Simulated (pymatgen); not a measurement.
# One pattern, four candidates

The powder pattern below belongs to one of these crystals of the body-centred cubic type: V (a = 3.03 Å), Na (a = 4.29 Å), Fe (a = 2.87 Å) or W (a = 3.17 Å). It was simulated for Cu Kα radiation (1.5418 Å). Which one?

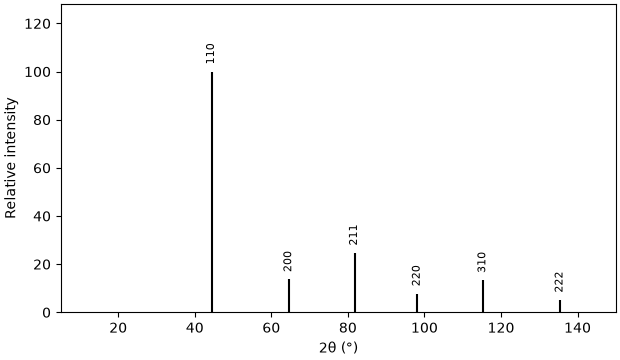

**Answer.** (110) stands at 2θ = 44.39°, so d = 1.5418 / (2 sin 22.195°) = 2.041 Å and a = d√2 = 2.89 Å. That is Fe.

Cost of the run (pymatgen, X-ray powder pattern, Fe): 3.3 s of wall time on 1 thread of Arm Neoverse N1, shared host.
